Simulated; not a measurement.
# CHN (singlet): correlated methods under varied settings at distance C2–H3 = 1.158 Å

What do other methods and options give for CHN (singlet) at this geometry, and how long do they take?

Computed with an electronic-structure code, Gaussian basis. Level: the settings change from run to run.

16 further runs of the same task are left out: 13 that didn't finish, 3 set aside as unsound or not needed.

## Step 1: The system

The geometry derives from a PBE0/def2-TZVP stationary point (not a proven minimum). One bond is set to the value named and the two fragments are kept rigid.

3 atoms, charge 0, spin multiplicity 1.

Atoms are counted from 1 here; the program's logs count them from 0.

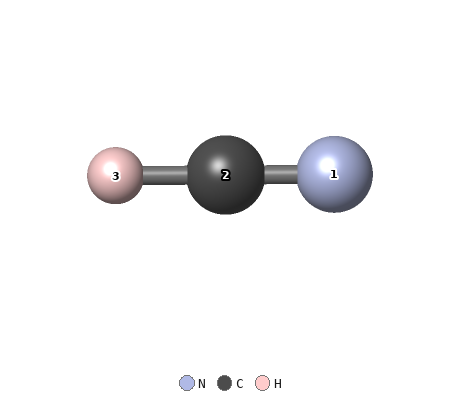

The structure; nitrogen light blue, carbon dark grey, hydrogen pink; atoms are numbered from 1 in the order of the file.

## Step 2: MP2 on UHF/6-31G

The input, in.yaml:

```yaml
crystal:
  periodic: [false, false, false]
  atoms:
    - {symbol: N, position_ang: [0.000000, 0.000000, -1.149737]}
    - {symbol: C, position_ang: [0.000000, 0.000000, -0.004131]}
    - {symbol: H, position_ang: [0.000000, 0.000000, 1.153869]}
basis:
  gaussian: {orbitals: 6-31G, point_charges: [{charge: -1.00, position_ang: [2.876, 0.786, -0.678]}]}
magnetization: {spin_polarized: true, initial_magnetization: 0}
correlation: {method: mp2, electrons: outside_noble_gas}
scf: {lower_state_search: light}
output: {forces: true}
```

On the command line:

```console
$ dft run in.yaml --threads 1 --pin off --events-out ev --progress --plain --max-ram 2393MiB
```

Standard output:

```text
Functional definition: HF
  name "HF"
  cite "Fock, Z. Phys. 61, 126 (1930) doi:10.1007/BF01340294"
  parent pbe
  exchange = exact_x
  correlation = 0
291 factors; integrals over basis functions are off by at most 2.1e-4 eV
mean field evaluation 1: about -2523.6519 eV, gradient 2.0e1 eV
mean field evaluation 2: about -2523.6637 eV, gradient 2.0e1 eV
mean field evaluation 4: about -2525.7203 eV, gradient 1.5e0 eV
mean field evaluation 8: about -2525.7495 eV, gradient 1.4e-2 eV
mean field evaluation 16: about -2525.7373 eV, gradient 1.9e-1 eV
a density is far from that of the atoms, so the factors are made again for it
315 factors; integrals over basis functions are off by at most 3.7e-5 eV
mean field evaluation 32: about -2524.2105 eV, gradient 2.0e1 eV
mean field -2525.74968253 eV, -92.8195888183 hartree, gradient 1.6e-6 eV, S^2 0.000000; 3 other end points of the search recorded, 0 dependent functions left out
2 core orbitals not correlated: weight in the atoms' cores, before any rotation towards them, 1.000 or more for the frozen orbitals, at most 0.000 for the correlated occupied ones
reference -2525.74968253 eV, -92.8195888183 hartree; 5, 5 occupied and 13, 13 virtual orbitals, 315 factors
second order -5.80409743 eV of doubles, -0.00000000 eV of singles
the calculation of the forces begins
Total energy: -2531.55377995 eV, -93.0328854645 hartree
Atom 0 at     0.000000     0.000000    -1.149737 Å, force    -0.298126    -0.081477    -6.132867 eV/Å
Atom 1 at     0.000000     0.000000    -0.004131 Å, force     0.093751     0.025622     8.856266 eV/Å
Atom 2 at     0.000000     0.000000     1.153869 Å, force     0.255444     0.069812    -2.956970 eV/Å
Dipole moment:     0.101415     0.027716     0.606957 e Å
```

Run time: 0.45 s. Hardware: 1 thread of Arm Neoverse V1, shared host.

From the report: ⟨S²⟩ of the determinant 0.000 (pure singlet: 0.00).

## Step 3: MRCISD+Q(2,8)/6-31G

The input, in.yaml:

```yaml
crystal:
  periodic: [false, false, false]
  atoms:
    - {symbol: N, position_ang: [0.000000, 0.000000, -1.149737]}
    - {symbol: C, position_ang: [0.000000, 0.000000, -0.004131]}
    - {symbol: H, position_ang: [0.000000, 0.000000, 1.153869]}
basis:
  gaussian: {orbitals: 6-31G}
correlation: {method: fic_mrcisd_q, electrons: outside_noble_gas, active_space: {window: {electrons: 2, orbitals: 8}}}
```

Same command.

Standard output (excerpt; [...] marks lines left out):

```text
Functional definition: HF
  name "HF"
  cite "Fock, Z. Phys. 61, 126 (1930) doi:10.1007/BF01340294"
  parent pbe
[...]
291 factors; integrals over basis functions are off by at most 2.1e-4 eV
[...]
a density is far from that of the atoms, so the factors are made again for it
316 factors; integrals over basis functions are off by at most 3.6e-5 eV
[...]
mean field -2525.78313936 eV, -92.8208183342 hartree, gradient 4.0e-6 eV, S^2 0.000000; 1 other end points of the search recorded, 0 dependent functions left out
reference -2525.78313936 eV, -92.8208183342 hartree; 7, 7 occupied and 13, 13 virtual orbitals, 316 factors
state -2526.69064884 eV, -92.8541686926 hartree
contracted CI cycle   1: correlation 0.00000000 eV, 0.0000000000 hartree, residual 1.85e1 eV
contracted CI cycle   2: correlation -4.21601698 eV, -0.1549357663 hartree, residual 4.64e0 eV
contracted CI cycle   3: correlation -4.60281601 eV, -0.1691503684 hartree, residual 1.60e0 eV
contracted CI cycle   4: correlation -4.65598761 eV, -0.1711043889 hartree, residual 6.13e-1 eV
contracted CI cycle   5: correlation -4.66273454 eV, -0.1713523339 hartree, residual 2.31e-1 eV
contracted CI cycle   6: correlation -4.66370695 eV, -0.1713880692 hartree, residual 7.89e-2 eV
contracted CI cycle   7: correlation -4.66382526 eV, -0.1713924172 hartree, residual 2.59e-2 eV
contracted CI cycle   8: correlation -4.66383636 eV, -0.1713928248 hartree, residual 7.74e-3 eV
contracted CI cycle   9: correlation -4.66383730 eV, -0.1713928595 hartree, residual 2.30e-3 eV
contracted CI cycle  10: correlation -4.66383738 eV, -0.1713928625 hartree, residual 6.61e-4 eV
state -2526.69064884 eV, -92.8541686926 hartree; corrected -2531.73179741 eV, -93.0394274852 hartree
WARN: 1 active orbitals are nearly empty or full. The corrections depend on them more than the energy does, and are more stable in an active space without them
Total energy: -2531.73179741 eV, -93.0394274852 hartree
```

Wall time 3.3 s (1 thread of Arm Neoverse V1, shared host).

From the report: 34 determinants; active occupations 1.93, 0.07, 0.00, 0.00, 0.00, 0.00, 0.00, 0.00. The report marks this result as in doubt.

## Step 4: HF/def2-SVPD

The input, in.yaml:

```yaml
crystal:
  periodic: [false, false, false]
  atoms:
    - {symbol: N, position_ang: [0.000000, 0.000000, -1.149737]}
    - {symbol: C, position_ang: [0.000000, 0.000000, -0.004131]}
    - {symbol: H, position_ang: [0.000000, 0.000000, 1.153869]}
basis:
  gaussian: {orbitals: def2-SVPD}
magnetization: {spin_polarized: false}
hamiltonian: {xc: hf}
scf: {lower_state_search: full}
output: {forces: true, orbitals: {seedname: orbitals}}
```

The command is unchanged.

Standard output (excerpt; [...] marks lines left out):

```text
Functional definition: HF
  name "HF"
  cite "Fock, Z. Phys. 61, 126 (1930) doi:10.1007/BF01340294"
  parent pbe
[...]
479 factors; integrals over basis functions are off by at most 9.3e-4 eV
[...]
mean field -2525.18448226 eV, -92.7988180915 hartree, gradient 2.7e-5 eV, S^2 0.000000; 0 other end points of the search recorded, 0 dependent functions left out
[...]
reference -2525.18448226 eV, -92.7988180915 hartree; 7, 7 occupied and 41, 41 virtual orbitals, 479 factors
Total energy: -2525.18448226 eV, -92.7988180915 hartree
Atom 0 at     0.000000     0.000000    -1.149737 Å, force    -0.000000     0.000000     2.100113 eV/Å
Atom 1 at     0.000000     0.000000    -0.004131 Å, force     0.000000    -0.000000     0.906748 eV/Å
Atom 2 at     0.000000     0.000000     1.153869 Å, force     0.000000    -0.000000    -3.006862 eV/Å
Dipole moment:     0.000000     0.000000     0.711848 e Å
```

Run time: 0.37 s. Hardware: 1 thread of Arm Neoverse V1, shared host.

## Step 5: CCSDT(Q) on RHF/6-31G

The input, in.yaml:

```yaml
crystal:
  periodic: [false, false, false]
  atoms:
    - {symbol: N, position_ang: [0.000000, 0.000000, -1.149737]}
    - {symbol: C, position_ang: [0.000000, 0.000000, -0.004131]}
    - {symbol: H, position_ang: [0.000000, 0.000000, 1.153869]}
basis:
  gaussian: {orbitals: 6-31G}
magnetization: {spin_polarized: false}
correlation: {method: ccsdt_q, electrons: valence}
scf: {lower_state_search: off}
```

Same command.

Standard output (excerpt; [...] marks lines left out):

```text
Functional definition: HF
  name "HF"
  cite "Fock, Z. Phys. 61, 126 (1930) doi:10.1007/BF01340294"
  parent pbe
[...]
446 factors; integrals over basis functions are off by at most 6.4e-8 eV
[...]
mean field -2525.78314408 eV, -92.8208185075 hartree, gradient 3.1e-6 eV, S^2 0.000000; 0 other end points of the search recorded, 0 dependent functions left out
2 core orbitals not correlated: weight in the atoms' cores, before any rotation towards them, 1.000 or more for the frozen orbitals, at most 0.000 for the correlated occupied ones
reference -2525.78314408 eV, -92.8208185075 hartree; 5, 5 occupied and 13, 13 virtual orbitals, 446 factors
second order -5.76888225 eV of doubles, -0.00000000 eV of singles
cycle   1  -5.49325957 eV  change    2.8e-1 eV  update   8.6e-2
[...]
cycle  14  -6.03502055 eV  change   -6.0e-7 eV  update   2.4e-7
perturbative correction -0.03987845 eV, -0.0014655062 hartree
Total energy: -2531.85804308 eV, -93.0440669281 hartree
Checks for a lower state left out: stability, starts, cluster_reference, orbital_swaps, neighbouring_geometries, increment
```

Wall time 0.79 s (1 thread of Arm Neoverse V1, shared host).

From the report: correlation -6.0749 eV; T1 0.012; largest double amplitude 0.12.

## Step 6: CCSDT(Q) on RHF/6-31G

Edit in.yaml of step 5 so:

```diff
@@ -9,3 +9,3 @@
 magnetization: {spin_polarized: false}
-correlation: {method: ccsdt_q, electrons: valence}
-scf: {lower_state_search: off}
+correlation: {method: ccsdt_q, electrons: all}
+output: {forces: true}
```

Same command.

Standard output (excerpt; [...] marks lines left out):

```text
Functional definition: HF
  name "HF"
  cite "Fock, Z. Phys. 61, 126 (1930) doi:10.1007/BF01340294"
  parent pbe
[...]
446 factors; integrals over basis functions are off by at most 6.4e-8 eV
[...]
mean field -2525.78314408 eV, -92.8208185075 hartree, gradient 3.1e-6 eV, S^2 0.000000; 0 other end points of the search recorded, 0 dependent functions left out
reference -2525.78314408 eV, -92.8208185075 hartree; 7, 7 occupied and 13, 13 virtual orbitals, 446 factors
second order -5.83328101 eV of doubles, -0.00000000 eV of singles
cycle   1  -5.55046967 eV  change    2.8e-1 eV  update   8.7e-2
[...]
cycle  14  -6.09379014 eV  change   -2.3e-7 eV  update   2.3e-7
perturbative correction -0.04007861 eV, -0.0014728619 hartree
[...]
Total energy: -2531.91701283 eV, -93.0462340264 hartree
Atom 0 at     0.000000     0.000000    -1.149737 Å, force    -0.000000     0.000000    -5.292078 eV/Å
Atom 1 at     0.000000     0.000000    -0.004131 Å, force     0.000000    -0.000000     7.874279 eV/Å
Atom 2 at     0.000000     0.000000     1.153869 Å, force     0.000000    -0.000000    -2.582201 eV/Å
Dipole moment:    -0.000000     0.000000     0.636186 e Å
```

Wall time 13 s (1 thread of Arm Neoverse V1, shared host).

From the report: correlation -6.1339 eV; T1 0.010; largest double amplitude 0.12.

## Step 7: NEVPT4(SD)(12,6)/6-31G

Edit in.yaml of step 6 so:

```diff
@@ -8,4 +8,2 @@
   gaussian: {orbitals: 6-31G}
-magnetization: {spin_polarized: false}
-correlation: {method: ccsdt_q, electrons: all}
-output: {forces: true}
+correlation: {method: fic_nevpt4_sd, electrons: all, active_space: {window: {electrons: 12, orbitals: 6}}}
```

Same command.

Standard output (excerpt; [...] marks lines left out):

```text
Functional definition: HF
  name "HF"
  cite "Fock, Z. Phys. 61, 126 (1930) doi:10.1007/BF01340294"
  parent pbe
[...]
291 factors; integrals over basis functions are off by at most 2.1e-4 eV
[...]
a density is far from that of the atoms, so the factors are made again for it
316 factors; integrals over basis functions are off by at most 3.6e-5 eV
[...]
mean field -2525.78313936 eV, -92.8208183342 hartree, gradient 4.0e-6 eV, S^2 0.000000; 1 other end points of the search recorded, 0 dependent functions left out
reference -2525.78313936 eV, -92.8208183342 hartree; 7, 7 occupied and 13, 13 virtual orbitals, 316 factors
state -2525.78313936 eV, -92.8208183342 hartree
state -2525.78313936 eV, -92.8208183342 hartree; corrected -2531.48861429 eV, -93.0304906705 hartree
WARN: 6 active orbitals are nearly empty or full. The corrections depend on them more than the energy does, and are more stable in an active space without them
Total energy: -2531.48861429 eV, -93.0304906705 hartree
```

Run time: 0.78 s. Hardware: 1 thread of Arm Neoverse V1, shared host.

From the report: 1 determinant; active occupations 2.00, 2.00, 2.00, 2.00, 2.00, 2.00. The report marks this result as in doubt.

## Step 8: All runs side by side

Where basis and cores are those of an earlier FCI/6-31G run (-2531.8574 eV), and the state is the same kind, the miss against it is given. † marks a result that the program doubts.

```csv
level,correlated,functions,energy (eV),from FCI (meV),time
MP2 on UHF/6-31G (beside a point charge),outside noble gas,20,-2531.5538,,0.45 s
"MRCISD+Q(2,8)/6-31G †",outside noble gas,20,-2531.7318,125.6,3.3 s
HF/def2-SVPD,,48,-2525.1845,,0.37 s
CCSDT(Q) on RHF/6-31G,valence,20,-2531.8580,-0.7,0.79 s
CCSDT(Q) on RHF/6-31G,all,20,-2531.9170,,13 s
"NEVPT4(SD)(12,6)/6-31G †",all,20,-2531.4886,,0.78 s
```

## Step 9: Outcome

```
quantity                        value
    runs                            6
quickest         HF/def2-SVPD, 0.37 s
 slowest  CCSDT(Q) on RHF/6-31G, 13 s
```

In words: Total energies in different bases, with other cores or another treatment of relativity can't be set against each other. CCSDT(Q) on RHF/6-31G took 34 times as long as HF/def2-SVPD; the jobs differ in more than the method. Among the correlated runs with a miss given, it spans -1 to +126 meV.
